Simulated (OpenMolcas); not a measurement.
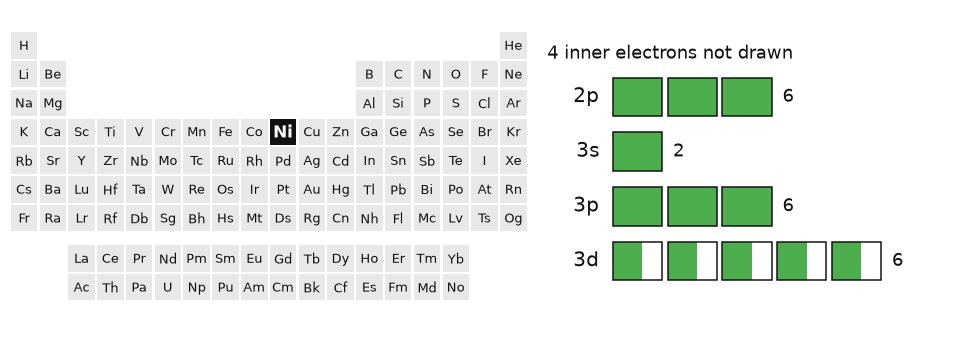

Left, the place of nickel in the periodic table; right, the outer shells of the leading configuration of the lowest level: a box for each of the 2l + 1 orbitals, shaded by the share of the shell that is filled, with the electron count at the right.

**Ni⁴⁺: multiconfigurational calculation (part 1 of 2)**

Ni⁴⁺, among 6 point charges of −2.2 e at 2.08 Å, octahedron (Oh), whose field is part of the energies. Computed at this level: state-averaged CASSCF, active space 6 electrons in the shell 3d, basis ANO-RCC-VDZP, DKH2 scalar Hamiltonian, spin-orbit coupling by RASSI with atomic mean-field integrals (OpenMolcas).

### The input
```
&GATEWAY
Coord
1

Ni 0.0 0.0 0.0
Basis=ANO-RCC-VDZP
Group=XYZ
NoMove
AngMom=0.0 0.0 0.0
AMFI
XField
3 Angstrom 0
2.080000 0.000000 0.000000 -2.200000
0.000000 2.080000 0.000000 -2.200000
0.000000 0.000000 2.080000 -2.200000
&SEWARD
&RASSCF
FileOrb=start.orb
Symmetry=1
Spin=5
nActEl=6 0 0
Inactive=3 6
Ras2=5 0
CIRoot=5 5 1
SDav=5
CIMx=300
Iter=120 100
PrWF=0.3
OrbListing=Nothing
MaxOrb=0
>>> COPY $Project.JobIph JOB001
&RASSCF
FileOrb=start.orb
Symmetry=1
Spin=3
nActEl=6 0 0
Inactive=3 6
Ras2=5 0
CIRoot=45 45 1
SDav=45
CIMx=300
Iter=120 100
PrWF=0.3
OrbListing=Nothing
MaxOrb=0
>>> COPY $Project.JobIph JOB002
&RASSCF
FileOrb=start.orb
Symmetry=1
Spin=1
nActEl=6 0 0
Inactive=3 6
Ras2=5 0
CIRoot=50 50 1
SDav=50
CIMx=300
Iter=120 100
PrWF=0.3
OrbListing=Nothing
MaxOrb=0
>>> COPY $Project.JobIph JOB003
&RASSI
NrOfJobIphs=3 5 45 50
1 2 3 4 5
1 2 3 4 5 6 7 8 9 10 11 12 13 14 15 16 17 18 19 20 21 22 23 24 25 26 27
28 29 30 31 32 33 34 35 36 37 38 39 40 41 42 43 44 45
1 2 3 4 5 6 7 8 9 10 11 12 13 14 15 16 17 18 19 20 21 22 23 24 25 26 27
28 29 30 31 32 33 34 35 36 37 38 39 40 41 42 43 44 45 46 47 48 49 50
IphNames
JOB001
JOB002
JOB003
EJob
SpinOrbit
DIPRint=1.0
SOCoupling=1000.0
Subsets=2
Property=9
'ANGMOM' 1 'ANGMOM' 2 'ANGMOM' 3 'MLTPL  1' 1 'MLTPL  1' 2 'MLTPL  1' 3
'AMFI' 1 'AMFI' 2 'AMFI' 3
SOProperty=3
'ANGMOM' 1 'ANGMOM' 2 'ANGMOM' 3
```

The file start.orb holds starting orbitals from an earlier step. A driver script formed the levels outside the program, from RASSI's spin-orbit matrix and the active-space energies, averaged over the components of each term or state.

Hardware: 1 thread of AMD EPYC (Zen 5), 128 GiB of memory available, shared host.

Run as:
```bash
OMP_NUM_THREADS=1 MOLCAS_MEM=1689 MOLCAS_PROJECT=a pymolcas a.inp > a.log  # once for each step of the input, in one work folder
```

### Output (extracts)
```
--- SEWARD ---
Basis set label: NI.ANO-RCC...5S4P2D1F.

      Electronic valence basis set:
      ------------------
      Associated Effective Charge  28.000000 au
      Associated Actual Charge     28.000000 au
      Nuclear Model: Point charge

      Shell  nPrim  nBasis  Cartesian Spherical Contaminant
         s      21       5        X
         p      15       4        X
         d      10       2                 X
         f       6       1                 X
                  Relativistic Douglas-Kroll-Hess integrals:
                    - DKH order of Hamiltonian: 2
                    - DKH order of Properties : 0
                  Atomic mean-field integrals
--- RASSCF ---
Wave function specifications:
      -----------------------------

      Number of closed shell electrons          18
      Number of electrons in active shells       6
      Max number of holes in RAS1 space          0
      Max nr of electrons in RAS3 space          0
      Number of inactive orbitals                9
      Number of active orbitals                  5
      Number of secondary orbitals              20
      Spin quantum number                      2.0
      State symmetry                             1
Orbital specifications:
      -----------------------

      Symmetry species                           1   2
                                                ag  au
      Frozen orbitals                            0   0
      Inactive orbitals                          3   6
      Active orbitals                            5   0
      RAS1 orbitals                              0   0
      RAS2 orbitals                              5   0
      RAS3 orbitals                              0   0
      Secondary orbitals                         7  13
      Deleted orbitals                           0   0
      Number of basis functions                 15  19
      Number of CSFs                             5
      Number of root(s) required                 5
      Iter CI   SX   CI       RASSCF       Energy    max ROT     max BLB   max BLB  Level Ln srch  Step   QN
          iter iter root      energy       change     param      element    value   shift minimum  type update
 Nr of preliminary CI iterations:   1
      Total energies have been shifted. Add                -1000.00 au
        1   1    5    0  -527.54280668    0.00E+00  -2.09E-01*   6  13 1  8.78E-01*  0.00   0.00    SX    NO
        2   1    5    0  -528.38819780   -8.45E-01*  3.84E-02    6  12 2  4.08E-01*  0.00   0.00    SX    NO
        3   1    5    0  -528.42438804   -3.62E-02*  3.27E-02    4  10 2 -9.84E-02*  0.00   0.00    SX    NO
        4   1    5    0  -528.43177104   -7.38E-03* -1.77E-02    5  11 2  7.45E-02*  0.00   0.00    SX    NO
        5   1    4    0  -528.43403182   -2.26E-03*  6.53E-03    6  12 2 -4.14E-02*  0.00   0.63    QN   YES
        6   1    4    0  -528.43528895   -1.26E-03* -2.97E-04    4  11 1  1.15E-03*  0.00   1.04    QN   YES
        7   1    3    0  -528.43529079   -1.84E-06*  4.02E-06    4  10 2  5.56E-05   0.00   1.00    QN   YES
        8   1    3    0  -528.43529079   -1.25E-09   5.86E-07    5  11 2  6.78E-06   0.00   1.15    QN   YES
      Convergence after  8 iterations
        9   1    3    0  -528.43529079   -2.05E-11   5.86E-07    3   9 1 -2.00E-08   0.00   1.15    QN   YES
      Natural orbitals and occupation numbers for root  1
      sym 1:   2.000000   1.000000   1.000000   1.000000   1.000000
      Natural orbitals and occupation numbers for root  2
      sym 1:   1.000000   2.000000   1.000000   1.000000   1.000000
      Natural orbitals and occupation numbers for root  3
      sym 1:   1.000000   1.000000   1.000000   2.000000   1.000000
::    RASSCF root number  1 Total energy:  -1528.43919434
::    RASSCF root number  2 Total energy:  -1528.43919434
::    RASSCF root number  3 Total energy:  -1528.43919434
::    RASSCF root number  4 Total energy:  -1528.42943545
::    RASSCF root number  5 Total energy:  -1528.42943545
--- RASSCF ---
Wave function specifications:
      -----------------------------

      Number of closed shell electrons          18
      Number of electrons in active shells       6
      Max number of holes in RAS1 space          0
      Max nr of electrons in RAS3 space          0
      Number of inactive orbitals                9
      Number of active orbitals                  5
      Number of secondary orbitals              20
      Spin quantum number                      1.0
      State symmetry                             1
Orbital specifications:
      -----------------------

      Symmetry species                           1   2
                                                ag  au
      Frozen orbitals                            0   0
      Inactive orbitals                          3   6
      Active orbitals                            5   0
      RAS1 orbitals                              0   0
      RAS2 orbitals                              5   0
      RAS3 orbitals                              0   0
      Secondary orbitals                         7  13
      Deleted orbitals                           0   0
      Number of basis functions                 15  19
      Number of CSFs                            45
      Number of root(s) required                45
      Iter CI   SX   CI       RASSCF       Energy    max ROT     max BLB   max BLB  Level Ln srch  Step   QN
          iter iter root      energy       change     param      element    value   shift minimum  type update
 Nr of preliminary CI iterations:   1
      Total energies have been shifted. Add                -1000.00 au
        1   1    3    0  -528.23177354    0.00E+00   8.67E-03    6  13 1 -2.39E-02*  0.00   0.00    SX    NO
        2   1    4    0  -528.23240810   -6.35E-04* -3.47E-03    6  10 2 -1.89E-02*  0.00   0.00    SX    NO
        3   1    4    0  -528.23252603   -1.18E-04*  2.27E-03    6  10 2  8.96E-03*  0.00   0.00    SX    NO
        4   1    4    0  -528.23256589   -3.99E-05*  1.33E-03    6  10 2 -5.64E-03*  0.00   0.00    SX    NO
        5   1    4    0  -528.23258013   -1.42E-05*  4.99E-04    6  10 2  3.33E-03*  0.00   0.63    QN   YES
        6   1    3    0  -528.23258799   -7.86E-06*  1.03E-06    6  13 1 -4.30E-06   0.00   1.00    QN   YES
        7   1    2    0  -528.23258799   -2.55E-11  -2.54E-08    6  10 2 -2.31E-07   0.00   1.01    QN   YES
      Convergence after  7 iterations
        8   1    2    0  -528.23258799   -1.14E-12  -2.54E-08    6  10 2 -3.27E-08   0.00   1.01    QN   YES
      Natural orbitals and occupation numbers for root  1
      sym 1:   1.591778   1.360695   0.889685   1.510816   0.647026
      Natural orbitals and occupation numbers for root  2
      sym 1:   1.573583   1.297311   0.534747   1.585771   1.008588
      Natural orbitals and occupation numbers for root  3
      sym 1:   1.590686   1.507601   0.882944   1.365359   0.653410
::    RASSCF root number  1 Total energy:  -1528.30904003
::    RASSCF root number  2 Total energy:  -1528.30904003
::    RASSCF root number  3 Total energy:  -1528.30904003
::    RASSCF root number  4 Total energy:  -1528.30623616
::    RASSCF root number  5 Total energy:  -1528.30623616
::    RASSCF root number  6 Total energy:  -1528.30623616
::    RASSCF root number  7 Total energy:  -1528.30110373
::    RASSCF root number  8 Total energy:  -1528.30110373
::    RASSCF root number  9 Total energy:  -1528.30110373
::    RASSCF root number 10 Total energy:  -1528.29992449
::    RASSCF root number 11 Total energy:  -1528.29992449
::    RASSCF root number 12 Total energy:  -1528.28960034
::    RASSCF root number 13 Total energy:  -1528.28960034
::    RASSCF root number 14 Total energy:  -1528.28960034
::    RASSCF root number 15 Total energy:  -1528.28293470
::    RASSCF root number 16 Total energy:  -1528.28293470
::    RASSCF root number 17 Total energy:  -1528.28293470
::    RASSCF root number 18 Total energy:  -1528.28084757
::    RASSCF root number 19 Total energy:  -1528.28084757
::    RASSCF root number 20 Total energy:  -1528.28084757
::    RASSCF root number 21 Total energy:  -1528.28040072
::    RASSCF root number 22 Total energy:  -1528.27239308
::    RASSCF root number 23 Total energy:  -1528.27239308
::    RASSCF root number 24 Total energy:  -1528.27239308
::    RASSCF root number 25 Total energy:  -1528.26758177
::    RASSCF root number 26 Total energy:  -1528.26758177
::    RASSCF root number 27 Total energy:  -1528.26412893
::    RASSCF root number 28 Total energy:  -1528.26412893
::    RASSCF root number 29 Total energy:  -1528.26412893
::    RASSCF root number 30 Total energy:  -1528.26338934
--- RASSCF ---
Wave function specifications:
      -----------------------------

      Number of closed shell electrons          18
      Number of electrons in active shells       6
      Max number of holes in RAS1 space          0
      Max nr of electrons in RAS3 space          0
      Number of inactive orbitals                9
      Number of active orbitals                  5
      Number of secondary orbitals              20
      Spin quantum number                      0.0
      State symmetry                             1
Orbital specifications:
      -----------------------

      Symmetry species                           1   2
                                                ag  au
      Frozen orbitals                            0   0
      Inactive orbitals                          3   6
      Active orbitals                            5   0
      RAS1 orbitals                              0   0
      RAS2 orbitals                              5   0
      RAS3 orbitals                              0   0
      Secondary orbitals                         7  13
      Deleted orbitals                           0   0
      Number of basis functions                 15  19
      Number of CSFs                            50
      Number of root(s) required                50
      Iter CI   SX   CI       RASSCF       Energy    max ROT     max BLB   max BLB  Level Ln srch  Step   QN
          iter iter root      energy       change     param      element    value   shift minimum  type update
 Nr of preliminary CI iterations:   1
      Total energies have been shifted. Add                -1000.00 au
        1   1    3    0  -528.13164401    0.00E+00   4.30E-03    6  13 1 -1.19E-02*  0.00   0.00    SX    NO
        2   1    4    0  -528.13180266   -1.59E-04* -1.72E-03    6  10 2 -9.48E-03*  0.00   0.00    SX    NO
        3   1    4    0  -528.13183215   -2.95E-05*  1.13E-03    6  10 2  4.50E-03*  0.00   0.00    SX    NO
        4   1    4    0  -528.13184221   -1.01E-05*  6.64E-04    6  10 2 -2.84E-03*  0.00   0.00    SX    NO
        5   1    4    0  -528.13184581   -3.60E-06*  2.49E-04    6  10 2  1.68E-03*  0.00   0.63    QN   YES
        6   1    2    0  -528.13184781   -2.00E-06*  3.38E-07    6  13 1 -1.31E-06   0.00   1.00    QN   YES
        7   1    2    0  -528.13184781   -3.41E-12  -1.67E-08    6  10 2 -1.61E-07   0.00   1.03    QN   YES
      Convergence after  7 iterations
        8   1    2    0  -528.13184781    2.27E-13  -1.67E-08    6  10 2 -1.51E-08   0.00   1.03    QN   YES
      Natural orbitals and occupation numbers for root  1
      sym 1:   1.806503   1.806503   0.290245   1.806503   0.290245
      Natural orbitals and occupation numbers for root  2
      sym 1:   1.859312   1.148191   0.412150   1.712734   0.867613
      Natural orbitals and occupation numbers for root  3
      sym 1:   1.042028   1.857248   0.973172   1.819980   0.307572
::    RASSCF root number  1 Total energy:  -1528.24890755
::    RASSCF root number  2 Total energy:  -1528.24477938
::    RASSCF root number  3 Total energy:  -1528.24477938
::    RASSCF root number  4 Total energy:  -1528.24477938
::    RASSCF root number  5 Total energy:  -1528.24076128
::    RASSCF root number  6 Total energy:  -1528.24076128
::    RASSCF root number  7 Total energy:  -1528.24076128
::    RASSCF root number  8 Total energy:  -1528.23382642
::    RASSCF root number  9 Total energy:  -1528.23381238
::    RASSCF root number 10 Total energy:  -1528.23381238
::    RASSCF root number 11 Total energy:  -1528.23269499
::    RASSCF root number 12 Total energy:  -1528.23269499
::    RASSCF root number 13 Total energy:  -1528.23269499
::    RASSCF root number 14 Total energy:  -1528.22977828
::    RASSCF root number 15 Total energy:  -1528.22739298
::    RASSCF root number 16 Total energy:  -1528.22739298
::    RASSCF root number 17 Total energy:  -1528.22739298
::    RASSCF root number 18 Total energy:  -1528.22505110
::    RASSCF root number 19 Total energy:  -1528.22505110
::    RASSCF root number 20 Total energy:  -1528.21912797
::    RASSCF root number 21 Total energy:  -1528.21912797
::    RASSCF root number 22 Total energy:  -1528.21912797
::    RASSCF root number 23 Total energy:  -1528.19034051
::    RASSCF root number 24 Total energy:  -1528.17815401
::    RASSCF root number 25 Total energy:  -1528.17815401
::    RASSCF root number 26 Total energy:  -1528.17815401
::    RASSCF root number 27 Total energy:  -1528.16929042
::    RASSCF root number 28 Total energy:  -1528.16929042
::    RASSCF root number 29 Total energy:  -1528.13509514
::    RASSCF root number 30 Total energy:  -1528.13350532
```

(Continued in part 2.) Outcome of the run: converged.

Timing: the OpenMolcas run behind this needed 15 s of wall time on one thread of AMD EPYC 9R45 (Zen 5). The machine was shared, so the time is rough.
